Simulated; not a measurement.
## Run report: CO, geometry relaxation

- system: CO
- method: RKS PBE0-D4/def2-TZVP

Figures and captions count atoms from 1; the log counts them from 0 in places.

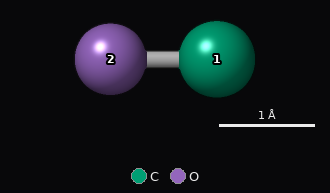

Fig. 1: The starting structure (ball-and-stick view, seen on its broad side; atoms are numbered from 1 in the order of the input). Bond lengths as drawn: C–O 1.12 Å.

**Results in brief**

```tsv
quantity	value
outcome	converged
total energy	−3081.1805 eV
mean-field energy	−3081.1719 eV
dispersion energy	−0.0086 eV
SCF solution under orbital rotations	stable
largest force (length of the vector) at the end	0.005 eV/Å
dipole moment	0.13 D
hardware	4 threads of Intel Xeon, 15 GiB of memory available, shared host
wall time	0.75 s (CPU time 2 s)
peak memory	0.43 GiB
```

**Input file**
```yaml
crystal:
  periodic: [false, false, false]
  atoms:
    - {symbol: C, position_ang: [0.126907, 0.610688, 2.463568]}
    - {symbol: O, position_ang: [0.186223, 1.205113, 3.412661]}
basis:
  gaussian: {orbitals: def2-TZVP}
hamiltonian: {xc: pbe0, dispersion: d4}
relax: {f_tol: 0.005, max_steps: 200}
```

Command:
```bash
dft run in.yaml --threads 4 --pin off --events-out ev --progress --plain --max-ram 9574MiB
```

**Output**
```
Functional definition: PBE0
  name "PBE0"
  cite "Adamo & Barone, J. Chem. Phys. 110, 6158 (1999) doi:10.1063/1.478522"
  cite "Perdew, Burke & Ernzerhof, Phys. Rev. Lett. 77, 3865 (1996) doi:10.1103/PhysRevLett.77.3865"
  parent pbe
  parameter a = 0.25
  parameter kappa = 0.804
  parameter beta = 0.06672455060314922
  exchange = (1 - a)*pbe_x(kappa = kappa, mu = beta*pi^2/3) + a*exact_x
  correlation = pbe_c(beta = beta)
331 factors; their error is unknown
mean field evaluation 1: about -3079.5643 eV, gradient 3.3e1 eV
mean field evaluation 2: about -3075.8908 eV, gradient 5.7e1 eV
mean field evaluation 4: about -3081.1590 eV, gradient 6.2e-1 eV
mean field evaluation 8: about -3081.1716 eV, gradient 1.5e-1 eV
mean field -3081.17160482 eV, -113.2309679839 hartree, gradient 2.2e-5 eV, S^2 0.000000; 0 other end points of the search recorded, 0 dependent functions left out
the calculation of the forces begins
reference -3081.17162076 eV, -113.2309685697 hartree; 7, 7 occupied and 55, 55 virtual orbitals, 331 factors
relax step   1: F+E_penalty+E_count = -3081.18020457 eV  Δ(F+E_penalty+E_count) = +0.000e0 eV  max|allowed force component| = 2.094e-1 eV/Å  Δτ_max = 0.0000 Å  (23 SCF iters, accepted)
these checks for a lower state are left out or cut short: starts, cluster_reference, orbital_swaps, neighbouring_geometries, increment
331 factors; their error is unknown
mean field evaluation 16: about -3081.1599 eV, gradient 3.0e-1 eV
mean field -3081.17184457 eV, -113.2309767946 hartree, gradient 1.9e-5 eV, S^2 0.000000; 0 other end points of the search recorded, 0 dependent functions left out
the calculation of the forces begins
reference -3081.17186052 eV, -113.2309773807 hartree; 7, 7 occupied and 55, 55 virtual orbitals, 331 factors
relax step   2: F+E_penalty+E_count = -3081.18044417 eV  Δ(F+E_penalty+E_count) = -2.396e-4 eV  max|allowed force component| = 4.215e-3 eV/Å  Δτ_max = 0.0010 Å  (28 SCF iters, accepted)
331 factors; their error is unknown
mean field evaluation 32: about -3075.8156 eV, gradient 5.7e1 eV
mean field -3081.17184457 eV, -113.2309767946 hartree, gradient 1.9e-5 eV, S^2 0.000000; 1 other end points of the search recorded, 0 dependent functions left out
the calculation of the forces begins
reference -3081.17186052 eV, -113.2309773807 hartree; 7, 7 occupied and 55, 55 virtual orbitals, 331 factors
Total energy: -3081.18046012 eV, -113.2312934103 hartree
Atom 0 at     0.126855     0.610163     2.462730 Å, force     0.000263     0.002640     0.004215 eV/Å
Atom 1 at     0.186275     1.205638     3.413499 Å, force    -0.000263    -0.002640    -0.004215 eV/Å
Dipole moment:     0.001405     0.014082     0.022484 e Å
```

**Trajectory as extended XYZ (Å, eV, eV/Å), 2 frames, from step=1 to step=2**
```
2
Properties=species:S:1:pos:R:3:forces:R:3 step=1 energy=-3081.18021
C     0.1269    0.6107    2.4636   -0.0131  -0.1311  -0.2094
O     0.1862    1.2051    3.4127    0.0131   0.1311   0.2094
2
Properties=species:S:1:pos:R:3:forces:R:3 step=2 energy=-3081.18044
C     0.1269    0.6102    2.4627    0.0003   0.0026   0.0042
O     0.1863    1.2056    3.4135   -0.0003  -0.0026  -0.0042
```
